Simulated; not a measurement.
# HfO2 (P2_1/c): O_i (6-fold void), q = 0

How does the lattice of HfO2 (P2_1/c) respond to O_i (6-fold void) at charge 0, and which states lie at the filling edge? The model is a cell of 96 host atoms with 1 O put in.

Method: plane-wave PAW DFT, r2SCAN; relaxation and single points of a defect supercell.

**1. The structure**

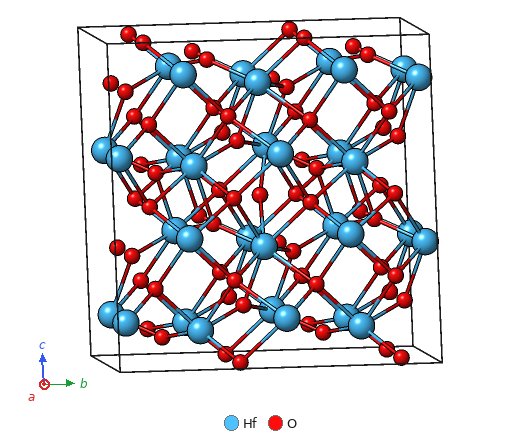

The cell as given, slightly off an axis (hafnium blue, oxygen red). Bonds to atoms that aren't drawn are left out.

The cell holds 97 atoms: 32 Hf and 65 O. Cell: a = 10.229 Å, b = 10.363 Å, c = 10.593 Å, α = 90.0°, β = 99.5°, γ = 90.0°. It derives from HfO2 (space group P2_1/c). Nearest the centre at fractional (0.460, 0.238, 0.001): O97 at 0.00 Å, O57 at 1.99 Å, Hf3 at 1.99 Å, O10 at 2.02 Å, O72 at 2.02 Å, O23 at 2.09 Å, O7 at 2.22 Å, Hf61 at 2.59 Å.

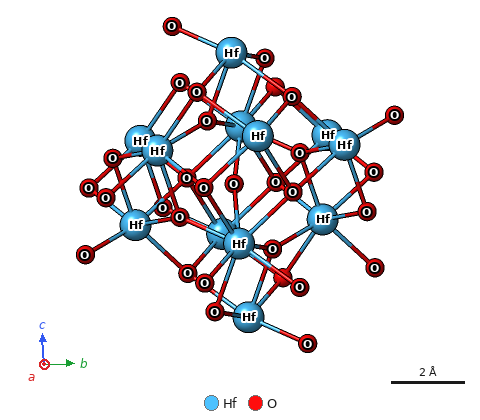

The atoms within 5 Å of the centre.

Known beforehand: the electronic dielectric constant, principal values (4.68, 5.06, 5.10), and the static one, principal values (15.30, 19.46, 21.76), computed on the host (DFPT, PBEsol, on the r2SCAN cell), and a cell off the functional's own equilibrium shifts the ionic part.

The cell's shortest repeat is 10.2 Å.

**2. Relaxing the atoms, r2SCAN**

Each atom starts 0.05 Å or so off its site in a random direction. Forces are taken at one point at (¼, ¼, ¼).

Input file q0.relax/input.yaml:

```yaml
crystal:
  lattice:
    - [5.11472524, 0.0, 0.00439096]
    - [0.0, 5.18131434, 0.0]
    - [-0.8752188, 0.0, 5.22383757]
  atoms:
    - { symbol: Hf, position: [0.27617734, 0.45817284, 0.70826142] }
    - { symbol: Hf, position: [0.72382266, 0.95817284, 0.79173858] }
    - { symbol: Hf, position: [0.72382266, 0.54182716, 0.29173858] }
    - { symbol: Hf, position: [0.27617734, 0.04182716, 0.20826142] }
    - { symbol: O, position: [0.44799697, 0.74237157, 0.97842192] }
    - { symbol: O, position: [0.55200303, 0.24237157, 0.52157808] }
    - { symbol: O, position: [0.55200303, 0.25762843, 0.02157808] }
    - { symbol: O, position: [0.44799697, 0.75762843, 0.47842192] }
    - { symbol: O, position: [0.06994267, 0.33347536, 0.34426322] }
    - { symbol: O, position: [0.93005733, 0.83347536, 0.15573678] }
    - { symbol: O, position: [0.93005733, 0.66652464, 0.65573678] }
    - { symbol: O, position: [0.06994267, 0.16652464, 0.84426322] }
  supercell: [2, 2, 2]
  defects:
    - { interstitial: { symbol: O, position: [0.460359, 0.238119, 0.001468] } }
basis:
  ecutwfc: 500
  xc_grid: 2
hamiltonian:
  xc: r2scan
  pseudopotentials: { kind: paw, paw: { folder: soft_1 } }
kpoints:
  mp_grid: { grid: [1, 1, 1], shift: [0.25, 0.25, 0.25] }
scf:
  occupations: { method: fixed }
  max_iter: 60
output:
  forces: true
  charged_corrections:
    epsilon: [[5.04, 0.0, 0.14], [0.0, 5.06, 0.0], [0.14, 0.0, 4.74]]
    static_epsilon: [[21.35, 0.0, 1.58], [0.0, 19.46, 0.0], [1.58, 0.0, 15.71]]
relax:
  f_tol: 0.02
  max_steps: 80
  random_displacement: { amplitude: 0.05, seed: 2867 }
checkpoint:
  write: "../q0.relax.run"
  compress: false
  write_wavefunctions: true
  write_every: 100000
```

The run is started by

```console
> dft run input.yaml --threads 32 --pin off --max-ram 56524MiB --backend cuda --events-out ev --progress --plain --runs-dir out --max-vram 78GiB
```

The program printed:

```text
Engine: dft, aarch64-unknown-linux-gnu
[...]
Pseudopotential: Hf, paw, valence charge 26, recommended cutoff 500 eV (meta_gga), soft_1/Hf.paw
Pseudopotential: O, paw, valence charge 6, recommended cutoff 500 eV (meta_gga), soft_1/O.paw
Functional definition: r2SCAN
[...]
Crystal: 97 atoms, lattice volume = 1107.655 Å³
Basis set: ecut = 500 eV, 28081 PW (Γ), exchange–correlation on 150×160×160 points (8 copies of the dense FFT grid, shifted against one another)
Bands: 734, of which v1, the nominal top of the filled ones, is band 611 counted from 1 (610 counted from 0)
[...]
k-points: 1
[...]
Functional: x = r2scan, c = r2scan; τ floored in thin density (d = 2e-4 eV/Å³)
[...]
SCF iter  15: F=-540627.116059 eV  HF=-540627.116060 eV  |F-HF|=3.77e-7  |Δ(HF+E_count)|=   1.67e-6  Δρ=1.76e-5  dr2=1.57e-6  dr2_τ=8.80e-8  ethr=8.18e-10  ⟨swp⟩=4.0  Hψ=2161  notcnv=0
SCF 1 converged in 15 iterations: F = -540627.116059 eV  dr2 = 1.57e-6
[...]
relax step   1: F+E_penalty+E_count = -540627.11605937 eV  Δ(F+E_penalty+E_count) = +0.000e0 eV  max|allowed force component| = 3.708e0 eV/Å  Δτ_max = 0.0000 Å  (15 SCF iters, dr2 threshold 1.00e-5 eV [...]
[...]
SCF 3 converged in 9 iterations: F = -540631.588967 eV  dr2 = 7.59e-5
[...]
relax step   4: F+E_penalty+E_count = -540632.25084945 eV  Δ(F+E_penalty+E_count) = -6.619e-1 eV  max|allowed force component| = 8.614e-1 eV/Å  Δτ_max = 0.2000 Å  (8 SCF iters, dr2 threshold 9.40e-5 e [...]
[...]
SCF 9 converged in 6 iterations: F = -540632.592047 eV  dr2 = 3.10e-5
[...]
SCF 13 converged in 10 iterations: F = -540632.977151 eV  dr2 = 3.15e-8
[...]
SCF 23 converged in 5 iterations: F = -540633.365069 eV  dr2 = 7.85e-8
[...]
```

The job ended after 31 s (1 × NVIDIA GB200 with 32 threads of Arm Neoverse V2, shared host; peak memory 2.6 GiB).

The steps of the relaxation (22 of 23):

```
step  energy less that of the first step (eV)  largest force component (eV/Å)
   1                                   0.0000                          3.7075
   2                                  -3.5142                          1.2648
   3                                  -4.4729                          0.8986
   4                                  -5.1348                          0.8614
   5                                  -5.2353                          0.7753
   6                                  -5.3836                          0.1715
   7                                  -5.4012                          0.2493
   8                                  -5.4222                          0.4511
   9                                  -5.4760                          0.9760
  10                                  -5.5763                          1.2597
  11                                  -5.7038                          0.9710
  13                                  -5.8611                          0.3878
  14                                  -5.8978                          0.1725
  15                                  -5.9054                          0.1943
  16                                  -5.9408                          0.2819
  17                                  -6.0052                          0.7275
  18                                  -6.0781                          0.7774
  19                                  -6.1563                          0.6654
  20                                  -6.2423                          0.1020
  21                                  -6.2482                          0.0544
  22                                  -6.2489                          0.0217
  23                                  -6.2490                          0.0088
```

Relaxation step 12 was tried and not accepted.

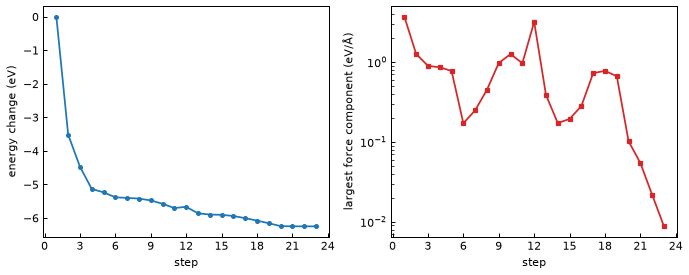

Energy and largest force along the relaxation.

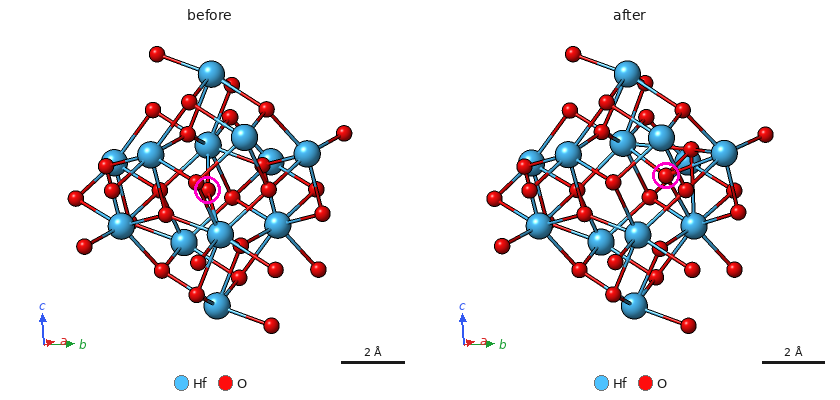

Before and after: the atoms that start within 5 Å of the centre. O97, which moves most, is ringed if it is among them.

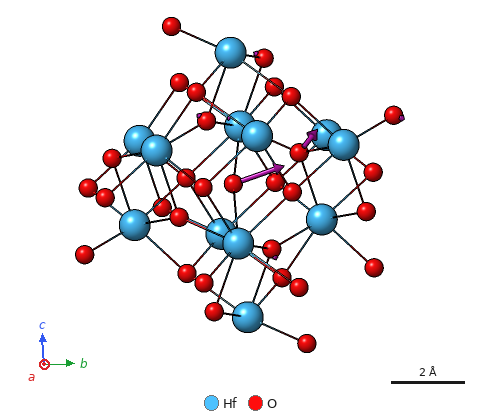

Displacements in the relaxation from the typed sites near the centre, scaled, the mean shift taken out; the longest in the cell stands for 1.41 Å.

The atoms that moved most (Å, from the sites as typed, ahead of the random displacement, the mean shift of all atoms taken out):

```
atom      dx      dy      dz  length
 O97   0.200   1.322   0.438   1.407
 O10  -0.343   0.476   0.522   0.785
 O81   0.101   0.132  -0.050   0.174
 O11  -0.044  -0.123   0.075   0.151
 O23   0.047   0.045  -0.127   0.143
 O57  -0.043  -0.105   0.079   0.138
 Hf3  -0.036  -0.079   0.063   0.107
 O84   0.023  -0.041  -0.053   0.071
```

The largest force component ends at 0.0088 eV/Å, within the tolerance of 0.02 eV/Å. The energy fell by 6.25 eV, counted from the randomly displaced start.

Neighbours of O97 at the end:

```
atom  distance (Å)
 O10         1.478
 Hf3         2.156
Hf14         2.221
Hf76         2.262
 O23         2.405
 O57         2.603
 O17         2.622
 O96         2.632
 O65         2.638
```

Among the atoms that came to bonding distance: O10–O97 1.48 Å (from 2.02).

**3. Single point on the relaxed structure**

Defect states can disperse in a cell of this size, so the energy is taken again at a 2×2×2 shifted mesh, on the relaxed structure. This run also reports how far each state near the gap is spread.

The sampling is now a 2×2×2 shifted mesh.

Input file q0.point/input.yaml:

```yaml
crystal:
  checkpoint: "../q0.relax.run"
  host: checkpoint
basis:
  ecutwfc: 500
  xc_grid: 2
hamiltonian:
  xc: r2scan
  pseudopotentials: { kind: paw, paw: { folder: soft_1 } }
kpoints:
  mp_grid: { grid: [2, 2, 2], shift: [0.5, 0.5, 0.5] }
scf:
  occupations: { method: fermi_dirac, width: 0.01 }
  max_iter: 60
output:
  forces: true
  eigenvalues: true
  charged_corrections:
    epsilon: [[5.04, 0.0, 0.14], [0.0, 5.06, 0.0], [0.14, 0.0, 4.74]]
    static_epsilon: [[21.35, 0.0, 1.58], [0.0, 19.46, 0.0], [1.58, 0.0, 15.71]]
    defect_position: [0.460359, 0.238119, 0.001468]
  eigenstates: { localisation: true }
  populations: true
  band_densities: [{ bands: [v1, v1] }, { bands: [c1, c1] }]
  write_density: true
  write_potential: true
  volumetric_format: npy
checkpoint:
  read: "../q0.relax.run"
  write: "../q0.point.run"
  compress: false
  write_wavefunctions: false
  write_every: 100000
```

The program printed:

```text
crystal.checkpoint: the structure is that of <dir>, a `relax` run, at its step 23: its result, under r2scan at a charge of 0 e; 97 atoms read, 0 with a starting moment; crystal.structure_sha256 for th [...]
[...]
Crystal: 97 atoms, lattice volume = 1107.655 Å³
Basis set: ecut = 500 eV, 28081 PW (Γ), exchange–correlation on 150×160×160 points (8 copies of the dense FFT grid, shifted against one another)
Bands: 734, of which v1, the nominal top of the filled ones, is band 611 counted from 1 (610 counted from 0)
[...]
k-points: 4 of 8 (time reversal used)
[...]
SCF iter   3: F=—  HF=-540633.357582 eV  |F-HF|=—  |Δ(HF+E_count)|=   1.07e-7  Δρ=5.94e-6  dr2=3.14e-7  dr2_τ=4.40e-8  ethr=1.73e-10  ⟨swp⟩=2.0  Hψ=4868  notcnv=0
SCF iter   4: F=-540633.357582 eV  HF=-540633.357582 eV  |F-HF|=6.29e-9  |Δ(HF+E_count)|=   1.40e-9  Δρ=1.88e-6  dr2=2.76e-8  dr2_τ=2.86e-9  ethr=8.18e-12  ⟨swp⟩=11.5  Hψ=31262  notcnv=0
SCF 1 converged in 4 iterations: F = -540633.357582 eV  dr2 = 2.76e-8
[...]
SCF converged after 4 iterations
Free energy (F): -540633.357582 eV
[...]
Fermi energy:    15.045338 eV
[...]
--- Löwdin populations: 97 sites ---
[...]
spilling = 0.002704 (of n_electrons = 1222.000000)
--- Band densities, each state counted as filled ---
[...]
```

Run time: 7.2 s. Hardware: 1 × NVIDIA GB200 with 32 threads; peak memory 4 GiB.

Under r2SCAN at a 2×2×2 shifted mesh the largest force component on this structure is 0.01 eV/Å.

From eigenstates.tsv, first k-point; energies on the run's zero. The participation number counts the atoms that a state is spread over, of 97; bands count from 0.

```
spin  band  energy (eV)  occupation  participation  largest share on  share
both   605       12.280        2.00           53.0               O23   0.04
both   606       12.331        2.00           38.6               O58   0.05
both   607       12.383        2.00           20.6               O81   0.17
both   608       12.526        2.00           21.0               O23   0.07
both   609       12.581        2.00           22.3               O58   0.06
both   610       12.759        2.00            8.6               O10   0.22
both   611       17.335        0.00            6.4               O10   0.27
both   612       17.474        0.00           65.1              Hf16   0.03
both   613       17.555        0.00           65.3              Hf86   0.03
both   614       17.685        0.00           62.7               Hf1   0.04
both   615       17.807        0.00           53.2              Hf39   0.05
```

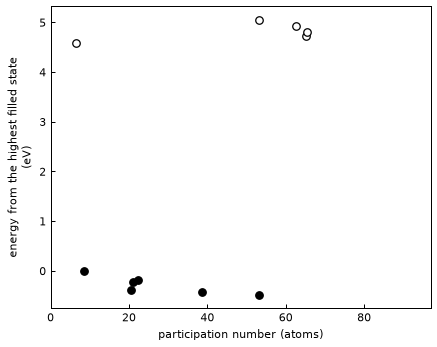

States next to the filling edge at the first k-point: energy against spread. Filled marks are occupied, open marks empty.

Under r2SCAN at the first k-point of a 2×2×2 shifted mesh, the highest filled state is spread over 9 of 97 atoms, and the lowest empty one, 4.58 eV above it, is spread over 6 of 97 atoms.

**4. Outcome**

| Property | Result |
| --- | --- |
| charge | 0 |
| total moment | none, the run has no spin polarisation |
| energy gained in the first finished relaxation of this state as set up | 6.25 eV, from the start as set up |
| largest displacement from the places given at the start | 1.41 Å |
| neighbours of O97 | O 1.48, Hf 2.16, Hf 2.22, Hf 2.26, O 2.41, O 2.60, O 2.62, O 2.63, O 2.64 Å |
| highest filled state at the first k-point | spread over 9 of 97 atoms |
| lowest empty state at the first k-point | 4.58 eV above it, spread over 6 of 97 atoms |

What this shows: At charge 0 the cell relaxes by 6.25 eV from its start (a figure that depends in part on that start) in its first finished relaxation; after the last one (r2SCAN) atoms stand up to 1.41 Å from the places given at the start; at the first k-point the highest filled state is spread over 9 of 97 atoms and the lowest empty one lies 4.58 eV above it. place-levels (r2SCAN) holds charge 0 at 0 μB (lowest) and 2 μB (0.90 eV over the lowest), and puts (+1/0) at 0.36 eV and (0/−1) at 1.93 eV (no change of the lowest state) above the valence top, with a gap of 4.60 eV. The energy fell by 6.249 eV from the randomly displaced start; against the sites as typed, O97 ends farthest off, by 1.41 Å, once the mean shift is taken out. O97 ends 1.40 Å from where it was put, so the defect's name tells the start alone. Limits: r2SCAN makes the gap too small and tends to spread out bound carriers; spin–orbit coupling, which can matter with heavy atoms, is left out.

[Logs are printed without paths, hosts, clocks, repeated set-up lines and the standing remarks that a program may print on its own settings, such as how far it seeks lower states.]

[Hosts, paths, dates, database ids (printed as entryN), source tags and the programs' standing remarks are cut or masked in the printed files.]

[A defect's name tells the site on which it was built; relaxed atoms can leave that site.]

[For some hosts the program warned that the k-mesh of the response run may be too coarse for force constants and the static dielectric constant; such warnings are not shown here.]
